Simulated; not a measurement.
# Optical response of a layer of InS (model structure), part 2 of 2

Wanted: the polarisability per area and the absorbance of a InS (model structure) sheet. The structure is a model built here, which may or may not match a known phase.

DFT, PBE, plane-wave PAW, default files, scalar-relativistic, independent-particle optical response without local fields.

So far: Set-up; Relaxation.

## Step 3: Ground state and bands

The self-consistent density comes first; it also tells whether there is a gap, which decides the occupations and the need for a Drude term.

This step: DFT, PBE, plane-wave PAW, default files, scalar-relativistic, ground state.

The cell differs from the one that the last finished run ended in (c 33.837 → 20.180 Å).

File input.yaml:

```yaml
crystal:
  lattice:
    - [3.9233446227, 2.9e-09, 0.0]
    - [5.8850169315, 3.3977161154, 0.0]
    - [0.0, 0.0, 20.18]
  atoms:
    - { symbol: In, position: [0.0, 0.0, 0.5700517149] }
    - { symbol: In, position: [0.0, 0.0, 0.4299482851] }
    - { symbol: S, position: [0.0, 0.6666666667, 0.6282851258] }
    - { symbol: S, position: [0.0, 0.6666666667, 0.3717148742] }
kpoints:
  mp_grid: { grid: [13, 13, 1] }
  band_path:
    path:
      - [0.0, 0.0, 0.0]
      - [0.0, -0.5, 0.0]
      - [0.33333333, 0.0, 0.0]
      - [0.0, 0.0, 0.0]
    npoints: 20
scf:
  occupations: { method: fermi_dirac, width: 0.05 }
  n_extra_bands: 8
hamiltonian:
  xc: pbe
  pseudopotentials: { kind: paw }
output:
  forces: true
  stress: true
  populations: true
  write_bands: true
```

Command:

```console
$ dft run input.yaml --threads 4 --pin off --max-ram 8192MiB --backend cpu --events-out ev --progress --plain --runs-dir out
```

Numbers of over 12 decimals in the logs are rounded to 6 here.

Log:

```text
[...]
Crystal: 4 atoms, lattice volume = 269.008 Å³
Basis set: ecut = 420 eV, 5311 PW (Γ), exchange–correlation on 54×96×270 points (8 copies of the dense FFT grid, shifted against one another)
Bands: 27, of which v1, the nominal top of the filled ones, is band 19 counted from 1 (18 counted from 0)
Symmetry: 12 space group operations
[...]
k-points: 21 of 169 (time reversal used)
[...]
SCF iter   1: F=—  HF=-13001.944621 eV  |F-HF|=—  |Δ(HF+E_count)|=         —  Δρ=1.17e-3  dr2=5.86e-3  ethr=1.77e-3  ⟨swp⟩=7.8  Hψ=3244  notcnv=0  defer=6
[...]
SCF iter   6: F=-13001.944574 eV  HF=-13001.944574 eV  |F-HF|=1.35e-7  |Δ(HF+E_count)|=   2.43e-6  Δρ=4.54e-6  dr2=4.93e-8  ethr=2.63e-10  ⟨swp⟩=12.0  Hψ=3603  notcnv=0
SCF 1 converged in 6 iterations: F = -13001.944574 eV  dr2 = 4.93e-8
[...]
NSCF: frozen V_eff on 61 k-points
SCF converged after 6 iterations
Free energy (F): -13001.944574 eV
[...]
Internal energy: -13001.944574 eV  (E = F + TS)
E sigma→0 (E₀):  -13001.944574 eV
Fermi energy:    -0.677888 eV
[...]
--- Forces (eV/Å), atoms counted from 1 ---
  atom   1  In     0.00000000    -0.00000000    -0.00200829
  atom   2  In     0.00000000    -0.00000000     0.00200829
  atom   3  S      0.00000000     0.00000000     0.00039666
  atom   4  S      0.00000000     0.00000000    -0.00039666
  max |Σ_I F_I| component: 2.78e-17 eV/Å
--- Stress (GPa, compression-positive) ---
       -0.009301      -0.000000       0.000000
       -0.000000      -0.009301       0.000000
        0.000000       0.000000      -0.002208
  P = ⅓ Tr σ = -0.0069 GPa (-0.069 kbar)
--- Band table (eV; the first three rows and the last of 21) ---
  k-point 0: bands = [... 15 lower, -2.4234, -2.3630, -2.3630, -1.6714, 0.0593, 1.4950, 3.8467, 3.8467, ... 4 higher]
  k-point 1: bands = [... 15 lower, -2.6499, -2.4891, -2.4216, -1.6278, 0.3347, 1.7763, 3.4836, 3.9048, ... 4 higher]
  k-point 2: bands = [... 15 lower, -3.1494, -2.6626, -2.5769, -1.5885, 0.8363, 2.2000, 2.9916, 4.0307, ... 4 higher]
  k-point 20: bands = [... 15 lower, -4.4931, -3.4242, -2.9859, -2.4425, 1.1932, 1.7751, 2.6744, 3.7423, ... 4 higher]
--- Löwdin populations: 4 sites ---
  site symbol       q [e]
     0     In     12.6733
     1     In     12.6733
     2      S      6.2620
     3      S      6.2620
  spilling = 0.003403 (of n_electrons = 38.000000)
```

It took 5.1 s on 4 threads of Intel Xeon 6975P-C (Granite Rapids), shared host; peak memory 0.71 GiB; 18 s of CPU time.

Read-outs, printed or worked out from the files:

```
free energy                  : -13001.9446 eV
Fermi energy                 : -0.6779 eV
gap by band count            : 1.648 eV
electrons                    : 38
symmetry operations          : 12
gap on the path              : 1.644 eV
least direct gap on the path : 1.731 eV
```

There is a gap, 1.64 eV on the path, so no carriers' term is needed.

Electronic bands along the path, in eV, zero at the Fermi level; v1 is the highest filled band, c1 the lowest empty one:

```csv
point,v4,v3,v2,v1,c1,c2,c3,c4
Γ,-1.75,-1.69,-1.69,-0.99,0.74,2.17,4.53,4.53
M,-2.71,-2.56,-2.52,-1.71,1.48,1.70,3.50,3.94
K,-3.87,-2.69,-2.30,-1.80,1.84,2.47,3.34,4.40
Γ,-1.75,-1.69,-1.69,-0.99,0.74,2.17,4.53,4.53
```

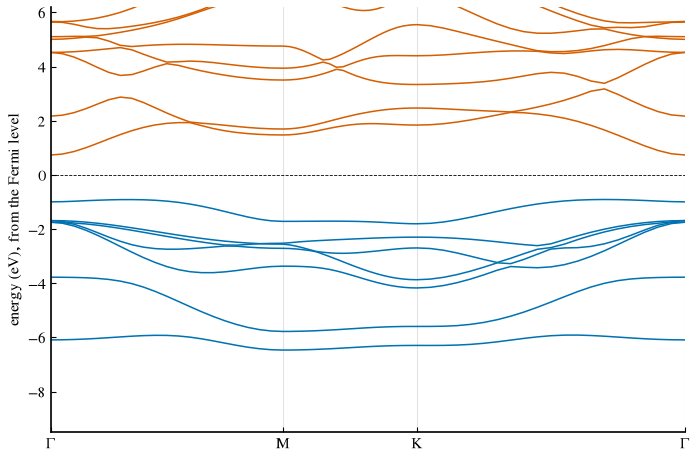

Electronic bands along the path; lines of filled and empty bands in two colours.

## Step 4: Spectrum

With the density converged, the vertical transitions are summed over the zone.

This step: DFT, PBE, plane-wave PAW, default files, scalar-relativistic, independent-particle optical response without local fields.

input.yaml, the sections that differ from step 3:

```yaml
kpoints:
  mp_grid: { grid: [13, 13, 1] }
scf:
  occupations: { method: fixed }
output:
  optics:
    e_range: [0, 12]
    de: 0.05
    sigma: 0.15
    nscf_kmesh: { grid: [24, 24, 1] }
    bands: { spectra_wanted_up_to: 12 }
# crystal, hamiltonian: as in step 3
```

Log:

```text
[...]
Crystal: 4 atoms, lattice volume = 269.008 Å³
Basis set: ecut = 420 eV, 5311 PW (Γ)
Bands: 23, of which v1, the nominal top of the filled ones, is band 19 counted from 1 (18 counted from 0)
Symmetry: 12 space group operations
[...]
k-points: 21 of 169 (time reversal used)
[...]
SCF iter   1: F=—  HF=-13001.945477 eV  |F-HF|=—  |Δ(HF+E_count)|=         —  Δρ=1.14e-3  dr2=5.47e-3  ethr=1.77e-3  ⟨swp⟩=6.2  Hψ=2180  notcnv=0  defer=42
[...]
SCF iter   9: F=-13001.944687 eV  HF=-13001.944687 eV  |F-HF|=7.28e-12  |Δ(HF+E_count)|=  1.13e-10  Δρ=2.06e-8  dr2=1.35e-12  ethr=1.00e-12  ⟨swp⟩=7.3  Hψ=2238  notcnv=0
SCF 1 converged in 9 iterations: F = -13001.944687 eV  dr2 = 1.35e-12
[...]
output.optics: what the bands over the 59 summed would add to eps1, eps2 and the energy-loss function is held between a lower and an upper bound (9 Lanczos steps). eps1, eps2 and their loss function (loss_summed_bands) are given on every row as the summed bands alone make them. Along an axis, on a row where the two bounds hold the loss function to about 1 % of the greater of itself and 0.5 % of |1/eps|, its cell (loss_completed) is given, with the completed eps1 and eps2 that it is formed of (a cell that is left empty reads nan in the table and null in the record). The two bounds hold it so along every axis on all 241 rows up to 12.000 eV. [rest of the remark cut]
SCF converged after 9 iterations
Free energy (F): -13001.944687 eV
[...]
Internal energy: -13001.944687 eV  (E = F + TS)
E sigma→0 (E₀):  -13001.944687 eV
Fermi energy:    -1.588435 eV
[...]
--- Band table (eV; the first three rows and the last of 21) ---
  k-point 0: bands = [... 15 lower, -2.4234, -2.3630, -2.3630, -1.6714, 0.0593, 1.4950, 3.8467, 3.8467]
  k-point 1: bands = [... 15 lower, -2.6498, -2.4891, -2.4216, -1.6278, 0.3348, 1.7763, 3.4837, 3.9048]
  k-point 2: bands = [... 15 lower, -3.1493, -2.6625, -2.5769, -1.5884, 0.8364, 2.2000, 2.9916, 4.0307]
  k-point 20: bands = [... 15 lower, -4.4931, -3.4242, -2.9858, -2.4424, 1.1933, 1.7752, 2.6744, 3.7423]
```

It took 50 s on 4 threads; peak memory 1.6 GiB; 2.9 min of CPU time.

Numbers from this step:

* static polarisability along x: 4.200 Å
* onset (0.5 % absorbance, or the direct gap if higher): 2.327 eV
* strongest absorbance peak: 4.755 eV
* peak absorbance: 24.89 %
* least direct gap on the mesh: 1.731 eV
* bands summed: 59
* spectra valid up to: 17.13 eV
* program's estimate of the k-sum error in Im epsilon: 0.56 %
* electrons in the f-sum: 19.64

The absorbance of the free sheet, E ∥ x or y has structure finer than the step of the table below, so its rows give means over 0.5 eV, whole bins alone (the curve runs from 0 to 12 eV). Peaks (eV: height): 3.55: 12.9, 4.75: 24.9, 6.75: 21.9, 9.50: 9.61.

The absorbance of the free sheet, E ∥ x or y by photon energy; means over each step:

```csv
photon energy (eV),"absorbance of the free sheet, E ∥ x or y (%)"
1.5,0
2.0,0.0127
2.5,1.73
3.0,5.45
3.5,10.4
4.0,10.1
4.5,23.5
5.0,19.9
5.5,12.8
6.0,13.2
6.5,18.4
7.0,15.6
7.5,11.6
8.0,10.4
8.5,7.68
9.0,5.81
9.5,8.54
10.0,7.79
10.5,5.45
11.0,4.73
11.5,3.94
```

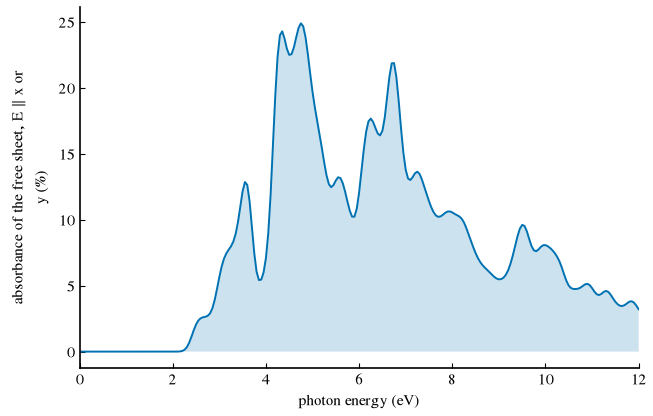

Absorbance of the free sheet, E ∥ x or y against photon energy.

The Im polarisability per area, E ∥ x or y has structure finer than the step of the table below, so its rows give means over 0.5 eV, whole bins alone (the curve runs from 0 to 12 eV). Peaks (eV: height): 3.55: 6.59, 4.35: 12.0, 6.70: 6.70.

Table of Im polarisability per area, E ∥ x or y by photon energy; means over each step:

```csv
photon energy (eV),"Im polarisability per area, E ∥ x or y (Å)"
1.5,0
2.0,0.00903
2.5,1.09
3.0,3.01
3.5,5.28
4.0,4.58
4.5,11.0
5.0,8.11
5.5,4.24
6.0,4.01
6.5,5.51
7.0,4.27
7.5,2.79
8.0,2.29
8.5,1.55
9.0,1.08
9.5,1.55
10.0,1.33
10.5,0.869
11.0,0.712
11.5,0.562
```

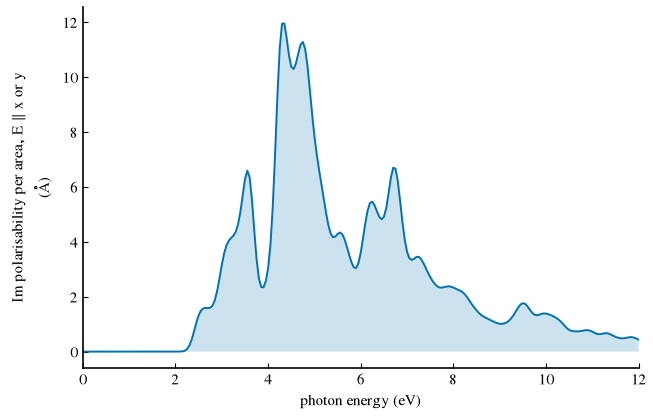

Im polarisability per area, E ∥ x or y against photon energy.

Table of Re polarisability per area, E ∥ x or y by photon energy:

```csv
photon energy (eV),"Re polarisability per area, E ∥ x or y (Å)"
0,4.2
1,4.42
2,5.46
3,7.84
4,8.28
5,-2.93
6,0.907
7,-3.21
8,-2.15
9,-1.48
10,-1.49
11,-1.34
12,-1.10
```

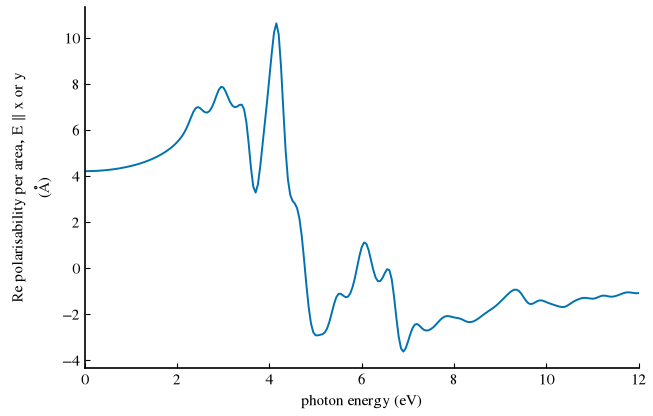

Re polarisability per area, E ∥ x or y against photon energy.

## Step 5: Static response with local fields

A static field by perturbation theory: the induced potential is included, and the Born charges come with it.

This step: DFT, PBE, plane-wave PAW, default files, scalar-relativistic, static field response by perturbation theory with local fields.

input.yaml, the sections that differ from step 4:

```yaml
crystal:
  lattice:
    - [3.9233446227, 2.9e-09, 0.0]
    - [5.8850169315, 3.3977161154, 0.0]
    - [0.0, 0.0, 20.18]
  atoms:
    - { symbol: In, position: [0.0, 0.0, 0.5700517149] }
    - { symbol: In, position: [0.0, 0.0, 0.4299482851] }
    - { symbol: S, position: [0.0, 0.6666666667, 0.6282851258] }
    - { symbol: S, position: [0.0, 0.6666666667, 0.3717148742] }
  periodic: [true, true, false]
dielectric: {}
# kpoints, scf, hamiltonian: as in step 4
# output: removed
```

Log:

```text
[...]
Warning: crystal.symmetry: narrowed to the stabiliser of the run's FFT grids — unitary ops 12 → 6. A dielectric: run reduces its k-points by its symmetry operations and, unless it solves one direction alone, fills in the field directions that it does not solve by them, which is exact only for operations that map its FFT grids onto themselves: under any other, a row that it fills in would bear another direction's share of the grids' error, or an atom's Born charges a like atom's. Excluded: 6 operations. The run can therefore solve more perturbations, solve them on more k-points, or both, and cost more. [rest of the remark cut]
[...]
Crystal: 4 atoms, lattice volume = 455.303 Å³
Basis set: ecut = 420 eV, 9043 PW (Γ), exchange–correlation on 96×96×480 points (8 copies of the dense FFT grid, shifted against one another)
Bands: 23, of which v1, the nominal top of the filled ones, is band 19 counted from 1 (18 counted from 0)
Symmetry: 12 space group operations
k-points: 49 of 169 (irreducible under 2 space group operations, time reversal used)
[...]
SCF iter   1: F=—  HF=-13001.943621 eV  |F-HF|=—  |Δ(HF+E_count)|=         —  Δρ=8.96e-4  dr2=5.51e-3  ethr=1.77e-3  ⟨swp⟩=6.8  Hψ=5676  notcnv=0  defer=98
[...]
SCF iter   9: F=-13001.944570 eV  HF=-13001.944570 eV  |F-HF|=5.46e-11  |Δ(HF+E_count)|=  9.71e-10  Δρ=3.97e-8  dr2=8.79e-12  ethr=1.00e-12  ⟨swp⟩=14.1  Hψ=5852  notcnv=0
SCF 1 converged in 9 iterations: F = -13001.944570 eV  dr2 = 8.79e-12
[...]
DFPT response loops at Γ: preconditioner auto → none (the input reference at scf.mixing.eps_inf says where Resta's filter doesn't serve); β = 0.50; Broyden in place of MSR1
── the response to a field inside a basis, on 14×14×1 k-points: an SCF that follows is theirs, and a resumed run solves both again ──
Bands: 20, of which v1, the nominal top of the filled ones, is band 19 counted from 1 (18 counted from 0)
k-points: 56 of 196 (irreducible under 2 space group operations, time reversal used)
[...]
Eigensolver: Dense (56 Hₖ)
SCF iter   1: F=—  HF=-13001.931822 eV  |F-HF|=—  |Δ(HF+E_count)|=         —  Δρ=4.83e-5  dr2=2.59e-6  ethr=1.00e-1
[...]
SCF iter   4: F=-13001.931826 eV  HF=-13001.931826 eV  |F-HF|=2.10e-9  |Δ(HF+E_count)|=   5.99e-8  Δρ=8.30e-7  dr2=5.95e-9  ethr=9.42e-10
SCF 1 converged in 4 iterations: F = -13001.931826 eV  dr2 = 5.95e-9
[...]
SCF converged after 9 iterations
Free energy (F): -13001.944570 eV
[...]
Internal energy: -13001.944570 eV  (E = F + TS)
E sigma→0 (E₀):  -13001.944570 eV
Fermi energy:    -6.348197 eV
[...]
--- Band table (eV; the first three rows and the last of 49) ---
  k-point 0: bands = [... 15 lower, -7.1831, -7.1227, -7.1227, -6.4311, -4.7005, -3.2648, -0.9131, -0.9131]
  k-point 1: bands = [... 15 lower, -7.4096, -7.2488, -7.1813, -6.3876, -4.4250, -2.9835, -1.2759, -0.8549]
  k-point 2: bands = [... 15 lower, -7.9091, -7.4223, -7.3366, -6.3482, -3.9234, -2.5597, -1.7681, -0.7290]
  k-point 48: bands = [... 15 lower, -8.6837, -8.6575, -7.9143, -6.7682, -3.2085, -3.0927, -1.9286, -0.8720]
--- Dielectric response (ions clamped): 3 representative field directions + reference, inside a basis on a mesh of 196 k-points (Σ response iterations 18) ---
  ε∞ (high-frequency dielectric tensor):
        2.406985    -0.000000    -0.000000
       -0.000000     2.406985    -0.000000
       -0.000000    -0.000000     1.199012
  α∞ (the layer's polarisability for a field applied outside it; Å, Gaussian; ε∞ is over the cell's 34.155 Å):
        3.824159    -0.000000    -0.000000
       -0.000000     3.824159    -0.000000
       -0.000000    -0.000000     0.540912
  Born effective charges Z* (e; rows j = field, columns β = displacement):
    site 0:
         2.46772   -0.00000   -0.00000
         0.00000    2.46772   -0.00000
        -0.00000   -0.00000    0.20993
    site 1:
         2.46772   -0.00000   -0.00000
         0.00000    2.46772   -0.00000
        -0.00000   -0.00000    0.20993
    site 2:
        -2.46772    0.00000    0.00000
        -0.00000   -2.46772    0.00000
         0.00000    0.00000   -0.20993
    site 3:
        -2.46772    0.00000   -0.00000
        -0.00000   -2.46772   -0.00000
         0.00000    0.00000   -0.20993
  Z* charge neutrality: 2.444e-3 e pre-enforcement
  solved inside a basis spanned on kpoints, on 14×14×1 k-points, its susceptibility summed on 18×14×1: ε∞ is read to err by 8.9e-3, Z* by 1.5e-2 e (field_mesh: kpoints solves on kpoints); Z* is corrected for what the basis lacks
```

Elapsed: 3.1 min, on 4 threads; peak memory 3.1 GiB.

This step gave:

* static polarisability along x: 3.824 Å

Polarisability per area with local fields (Å):

```
3.82 0.00 0.00
0.00 3.82 0.00
0.00 0.00 0.54
```

Diagonal elements. Born, by row:

```csv
atom,Z*xx (e),Z*yy (e),Z*zz (e)
In1,2.468,2.468,0.21
In2,2.468,2.468,0.21
S3,-2.468,-2.468,-0.21
S4,-2.468,-2.468,-0.21
```

The principal values of the polarisability per area with local fields are 0.54, 3.82 and 3.82 Å.

## Step 6: Summary of results

```json
{
  "gap on the path": "1.64 eV",
  "least direct gap on the path": "1.73 eV",
  "static polarisability along x": "4.20 Å",
  "onset (0.5 % absorbance, or the direct gap if higher)": "2.33 eV",
  "strongest absorbance peak": "4.76 eV",
  "peak absorbance": "24.9 %",
  "static polarisability along x (static response with local fields)": "3.82 Å"
}
```

In words: At this level (PBE, independent particles) the InS sheet has a static in-plane polarisability of 4.20 Å (3.82 Å with local fields) and absorbs 0.1 % of green light at normal incidence. The gap is indirect (1.64 eV), so absorption without phonons can begin only at the direct gap of 1.73 eV. The absorbance passes 0.5 % only at 2.33 eV, 0.60 eV above the least direct gap: the lowest transitions are weak or forbidden for this polarisation, or few states take part. In the base run the highest peak of the absorbance is 24.9 % of normally incident light, at 4.76 eV (E ∥ x, up to 12 eV). With local fields and the functional's kernel the static response is 3.82 against 4.20 for independent particles (-9 %). In the base spectrum excitons and phonon-assisted transitions are missing, and so are local fields; PBE gaps are as a rule too small, which pulls the onset down and the polarisability up. In the base run ε includes the program's bounded estimate of what the bands above those summed add. Spin-orbit coupling is left out although heavy atoms are present. In the base run the cell is 20.2 Å high, and the in-plane polarisability is (ε − 1) times that height over 4π; a run in another cell uses its own height. Besides steps told in other documents, this task had 1 step that the program refused or didn't finish; those not told in a step above aren't shown.

[Logs are printed without paths, hosts, clocks, repeated set-up lines and the standing remarks that a program may print on its own settings, such as how far it seeks lower states.]

[Hosts, paths, dates, database ids (printed as entryN), source tags and the programs' standing remarks are cut or masked in the printed files.]
